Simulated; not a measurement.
Run report: Cs₂AgSbBr₆, single-point calculation

The run: single-point calculation of Cs₂AgSbBr₆ (10 atoms in the cell). Method and program: DFT PBE, scalar-relativistic, plane waves, PAW, no spin polarisation.

The structure derives from a Materials Project entry.

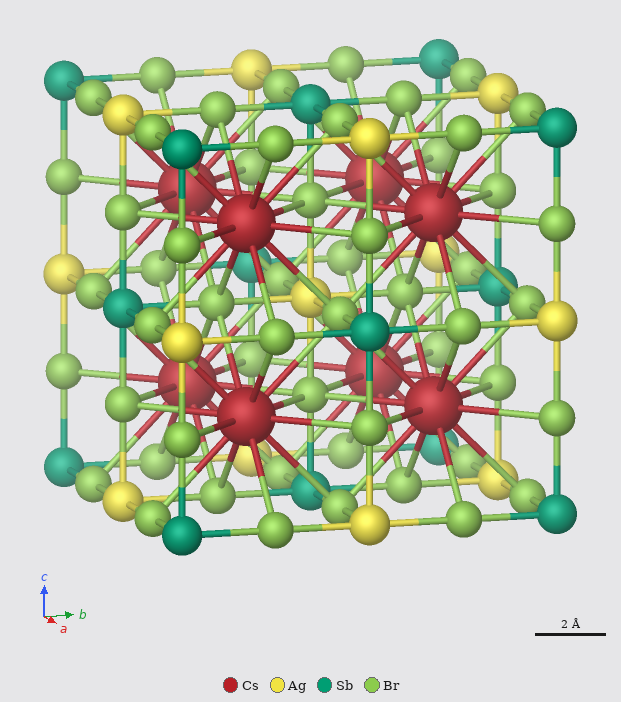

The structure (ball-and-stick view of the cell 4 times as large as that of the calculation, set on its symmetry axes, seen slightly off an axis). An atom can appear more than once, as a periodic image.

### The input
```yaml
crystal:
  lattice:
    - [0.0, 5.689253, 5.689253]
    - [5.689253, 0.0, 5.689253]
    - [5.689253, 5.689253, 0.0]
  atoms:
    - { symbol: Cs, position: [0.75, 0.75, 0.75] }
    - { symbol: Cs, position: [0.25, 0.25, 0.25] }
    - { symbol: Ag, position: [0.5, 0.5, 0.5] }
    - { symbol: Sb, position: [0.0, 0.0, 0.0] }
    - { symbol: Br, position: [0.751554, 0.248446, 0.248446] }
    - { symbol: Br, position: [0.248446, 0.248446, 0.751554] }
    - { symbol: Br, position: [0.248446, 0.751554, 0.751554] }
    - { symbol: Br, position: [0.248446, 0.751554, 0.248446] }
    - { symbol: Br, position: [0.751554, 0.248446, 0.751554] }
    - { symbol: Br, position: [0.751554, 0.751554, 0.248446] }
basis:
  ecutwfc: 420
  fft_grid_basis: typed
kpoints:
  mp_grid: { grid: [4, 4, 4] }
hamiltonian:
  xc: pbe
  pseudopotentials: { kind: paw }
scf:
  occupations: { method: gaussian, width: 0.05 }
output:
  forces: true
  stress: true
  eigenvalues: true
  bader: true
  write_density: true
  volumetric_format: npy
  elf: true
```

Hardware: 2 threads of Arm Neoverse N1, 98 GiB of memory available, shared host.

Run as:
```bash
dft run input.yaml --threads 2 --pin off --max-ram 4096MiB --backend cpu --events-out ev --progress --plain --runs-dir out
```

### The program's output
```
Engine: dft, aarch64-unknown-linux-gnu
Pseudopotentials: kind: paw
Pseudopotential: Cs, paw, valence charge 9, recommended cutoff 420 eV (normal), Cs.paw
Pseudopotential: Ag, paw, valence charge 19, recommended cutoff 420 eV (normal), Ag.paw
Pseudopotential: Sb, paw, valence charge 15, recommended cutoff 420 eV (normal), Sb.paw
Pseudopotential: Br, paw, valence charge 7, recommended cutoff 420 eV (normal), Br.paw
Functional definition: PBE
  parameter kappa = 0.804
  parameter beta = 0.06672455060314922
  exchange = pbe_x(kappa = kappa, mu = beta*pi^2/3)
  correlation = pbe_c(beta = beta)
Crystal: 10 atoms, lattice volume = 368.295 Å³
Basis set: ecut = 420 eV, 7239 PW (Γ), exchange–correlation on 108×108×108 points (8 copies of the dense FFT grid, shifted against one another)
Bands: 57, of which v1, the nominal top of the filled ones, is band 47 counted from 1 (46 counted from 0)
Symmetry: 48 space group operations
Space group: Fm-3m (ITA 225), of the structure as read, at distance tolerance 7.2e-5 Å
k-points: 8 of 64
Non-local potential: Cs, projectors of the file, l = 0: 3, l = 1: 2, l = 2: 2, l = 3: 2
Non-local potential: Ag, projectors of the file, l = 0: 3, l = 1: 2, l = 2: 2, l = 3: 1
Non-local potential: Sb, projectors of the file, l = 0: 2, l = 1: 2, l = 2: 2, l = 3: 2
Non-local potential: Br, projectors of the file, l = 0: 2, l = 1: 2, l = 2: 2
PAW form: soft (Blöchl's): semilocal exchange-correlation on the pseudo side does not see the compensation charge
PAW one-centre angular grid: Cs, 194 points (default); XC on 64 Gauss nodes
PAW one-centre angular grid: Ag, 590 points (default); XC on 64 Gauss nodes
PAW one-centre angular grid: Sb, 590 points (default); XC on 64 Gauss nodes
PAW one-centre angular grid: Br, 110 points (default); XC on 64 Gauss nodes
Initial density: superposition of atomic densities (neutral atoms: chi_scale 0, normalization atom), corrected by the library's trained network
Initial wavefunctions: pseudopotential atomic-orbital guess
Functional: x = pbe(κ = 0.804, μ = 0.2195149727645171), c = pbe(β = 0.06672455060314922)
SCF iter   1: F=—  HF=-42126.610188 eV  |F-HF|=—  |Δ(HF+E_count)|=         —  Δρ=6.95e-4  dr2=1.66e-3  ethr=1.77e-3  ⟨swp⟩=10.6  Hψ=2303  notcnv=0  defer=8
preconditioner: auto → Resta (q_TF=auto, 2.173 Å⁻¹)  ε∞=3.7  [insulator: Δε(μ)=0.877 eV  Ē_g=9.955 eV  σ=0.050 eV  W_gap=1.00  n_scr=58 (ndim 8)  ℏωp=16.4 eV  f_vac=0.046  D(μ)=0.00/eV (n_scr^D=0)  ε∞_Penn≈3.7]
SCF iter   2: F=—  HF=-42126.618574 eV  |F-HF|=—  |Δ(HF+E_count)|=   8.39e-3  Δρ=3.32e-4  dr2=7.69e-4  ethr=1.76e-6  ⟨swp⟩=3.0  Hψ=1194  notcnv=0  defer=21
SCF iter   3: F=—  HF=-42126.618672 eV  |F-HF|=—  |Δ(HF+E_count)|=   9.75e-5  Δρ=1.37e-4  dr2=7.00e-5  ethr=8.18e-7  ⟨swp⟩=2.0  Hψ=584  notcnv=0  defer=21
SCF iter   4: F=—  HF=-42126.618680 eV  |F-HF|=—  |Δ(HF+E_count)|=   8.01e-6  Δρ=5.70e-5  dr2=1.33e-5  ethr=7.45e-8  ⟨swp⟩=2.0  Hψ=663  notcnv=0  defer=21
SCF iter   5: F=—  HF=-42126.618701 eV  |F-HF|=—  |Δ(HF+E_count)|=   2.15e-5  Δρ=2.72e-5  dr2=3.84e-6  ethr=1.42e-8  ⟨swp⟩=2.0  Hψ=778  notcnv=0  defer=21
SCF iter   6: F=—  HF=-42126.618702 eV  |F-HF|=—  |Δ(HF+E_count)|=   5.92e-7  Δρ=7.01e-6  dr2=2.36e-7  ethr=4.08e-9  ⟨swp⟩=2.0  Hψ=778  notcnv=0  defer=21
SCF iter   7: F=-42126.618702 eV  HF=-42126.618702 eV  |F-HF|=2.55e-10  |Δ(HF+E_count)|=   1.47e-7  Δρ=2.32e-6  dr2=2.84e-8  ethr=1.06e-10  ⟨swp⟩=16.1  Hψ=2425  notcnv=0
SCF 1 converged in 7 iterations: F = -42126.618702 eV  dr2 = 2.84e-8
  greatest PAW one-centre occupation: 1.000 electrons in one spin orbital (limit 2), on the Ag atom at site 2 (counted from 0), in its partial waves of l = 0
SCF converged after 7 iterations
Free energy (F): -42126.618702 eV
Harris-Foulkes:  -42126.618702 eV  (|F-HF|=2.55e-10)
Internal energy: -42126.618702 eV  (E = F + TS)
E sigma→0 (E₀):  -42126.618702 eV
Fermi energy:    4.384282 eV
--- Per-component energies (eV) ---
  E_band       = -910.419145
  E_kinetic    = 1815.322034
  E_local      = -8568.589209  (includes V_loc(G=0)·N_el)
  E_nonlocal   = 925.336522
  E_hartree    = 3567.833842
  E_xc         = -2256.111509
  E_vxc        = -1201.390572  (∫ρ·V_xc dr)
  E_paw        = -32091.122246  (= ΣΔE_a)
  E_vpaw       = -1016.763218  (= ΣTr[D̂ρ^β])
  E_aug_tail   = 0.000319  (compensation charges beyond the density's cutoff)
  E_ewald      = -5519.288455
  E_smearing   = -0.000000  (= −TS)
  E_closure    = 0.000000  (closes the sum)
  Σ components = -42126.618702   (vs F -42126.618702, Δ=0.00e0)
--- Forces (eV/Å), atoms counted from 1 ---
  atom   1  Cs     0.00000000     0.00000000    -0.00000000
  atom   2  Cs     0.00000000    -0.00000000     0.00000000
  atom   3  Ag     0.00000000    -0.00000000     0.00000000
  atom   4  Sb     0.00000000    -0.00000000    -0.00000000
  atom   5  Br     0.03144182    -0.00000000    -0.00000000
  atom   6  Br     0.00000000    -0.00000000     0.03144182
  atom   7  Br    -0.03144182     0.00000000     0.00000000
  atom   8  Br     0.00000000     0.03144182     0.00000000
  atom   9  Br    -0.00000000    -0.03144182     0.00000000
  atom  10  Br     0.00000000    -0.00000000    -0.03144182
  max |Σ_I F_I| component: 7.17e-17 eV/Å
--- Stress (GPa, compression-positive) ---
        0.000919       0.000000      -0.000000
        0.000000       0.000919      -0.000000
        0.000000      -0.000000       0.000919
  P = ⅓ Tr σ = 0.0009 GPa (0.009 kbar)
--- Band table (eV; the first three rows and the last of 8) ---
  k-point 0: bands = ["-86.4827", "-50.0052", "-50.0052", "-50.0052", "-25.6784", "-25.6784", "-25.6750", "-25.6750", "-25.6750", "-16.9366", "-16.9316", "-10.7377", "-10.2646", "-10.2646", "-10.2646", "-10.1023", "-10.1023", "-5.2077", "-3.8149", "-3.8149", "-3.8149", "-3.7601", "-3.7601", "-3.7601", "-0.3490", "-0.3490", "-0.3490", "0.1503", "0.1503", "0.6341", "0.6341", "0.6341", "1.2712", "1.7362", "1.7362", "1.7362", "2.0882", "2.0882", "2.0882", "2.2603", "2.2603", "2.2603", "2.6550", "2.6550", "2.6550", "2.9717", "2.9717", "5.8982", "5.8982", "5.8982", "7.4495", "8.4485", "8.4485", "8.6936", "9.0571", "9.2503", "9.2503"]
  k-point 1: bands = ["-86.4827", "-50.0052", "-50.0052", "-50.0052", "-25.6784", "-25.6784", "-25.6750", "-25.6750", "-25.6750", "-16.9357", "-16.9322", "-10.6967", "-10.3232", "-10.2497", "-10.2497", "-10.1194", "-10.1194", "-5.1469", "-3.7984", "-3.7984", "-3.7769", "-3.7592", "-3.7592", "-3.7394", "-0.6744", "-0.4794", "-0.4794", "0.5113", "0.5113", "0.6401", "0.6776", "0.6776", "1.3679", "1.6390", "1.6390", "1.7381", "2.0641", "2.0641", "2.1623", "2.2286", "2.2286", "2.3616", "2.3616", "2.4221", "2.5641", "2.6848", "2.6848", "5.3785", "6.5101", "6.5101", "7.9881", "8.7759", "8.7759", "8.9063", "9.3151", "9.4963", "9.4963"]
  k-point 2: bands = ["-86.4827", "-50.0052", "-50.0052", "-50.0052", "-25.6784", "-25.6784", "-25.6750", "-25.6750", "-25.6750", "-16.9338", "-16.9338", "-10.6375", "-10.3997", "-10.2295", "-10.2295", "-10.1419", "-10.1419", "-5.0841", "-3.7704", "-3.7704", "-3.7698", "-3.7698", "-3.7289", "-3.7277", "-0.9239", "-0.5560", "-0.5560", "0.6730", "0.7180", "0.7180", "1.1154", "1.1154", "1.1693", "1.4801", "1.4801", "1.5734", "1.5734", "1.8330", "2.0671", "2.0671", "2.3261", "2.3650", "2.3650", "2.3836", "2.5506", "2.5506", "2.7874", "4.8305", "7.1174", "7.1174", "8.7507", "8.9354", "9.2413", "9.2413", "9.4876", "9.4876", "9.5974"]
  k-point 7: bands = ["-86.4827", "-50.0052", "-50.0052", "-50.0052", "-25.6784", "-25.6784", "-25.6750", "-25.6750", "-25.6750", "-16.9337", "-16.9337", "-10.6186", "-10.3453", "-10.2700", "-10.2700", "-10.1628", "-10.1265", "-5.0731", "-3.7546", "-3.7546", "-3.7529", "-3.7515", "-3.7306", "-3.7302", "-0.7039", "-0.2156", "-0.2156", "0.1236", "0.3754", "0.6547", "0.6547", "0.7679", "1.3941", "1.4389", "1.4389", "1.5927", "1.7498", "1.8124", "1.8124", "2.1247", "2.1247", "2.1867", "2.3070", "2.4229", "2.4229", "2.4879", "3.8362", "6.1081", "6.4751", "6.4751", "8.6763", "9.5454", "9.5454", "9.7158", "9.8508", "9.8508", "9.8954"]
--- Bader charges: 10 sites ---
  site symbol  charge [e]  shift [e]
     0     Cs      0.8700     0.0000
     1     Cs      0.8700     0.0000
     2     Ag      0.5010     0.0000
     3     Sb      1.3093     0.0000
     4     Br     -0.5917     0.0000
     5     Br     -0.5917     0.0000
     6     Br     -0.5917     0.0000
     7     Br     -0.5917     0.0000
     8     Br     -0.5917     0.0000
     9     Br     -0.5917     0.0000
  estimated error of the sums over rays = 4.0e-4 e
```

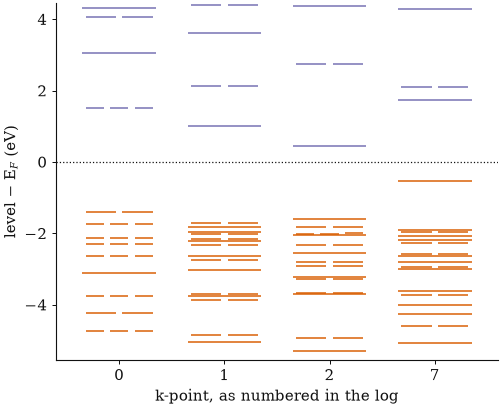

Kohn–Sham levels near the Fermi level (dotted) at the few k-points that the log prints; levels within 0.02 eV of each other stand side by side. Among these points the highest filled and lowest empty levels are 0.99 eV apart; the gap on the full mesh, 0.89 eV, has an edge at a point that isn't printed.

### Summary

```csv
quantity,value
outcome,converged
space group (tolerance 0.01 Å),Fm-3m (225)
electrons treated,94
free energy,−42126.6187 eV
Fermi energy,4.384 eV
gap on the k-point mesh,0.89 eV
pressure,0.00 GPa
largest force (length of the vector),0.031 eV/Å
wall time,52 s (CPU time 1.7 min)
peak memory,0.72 GiB
```
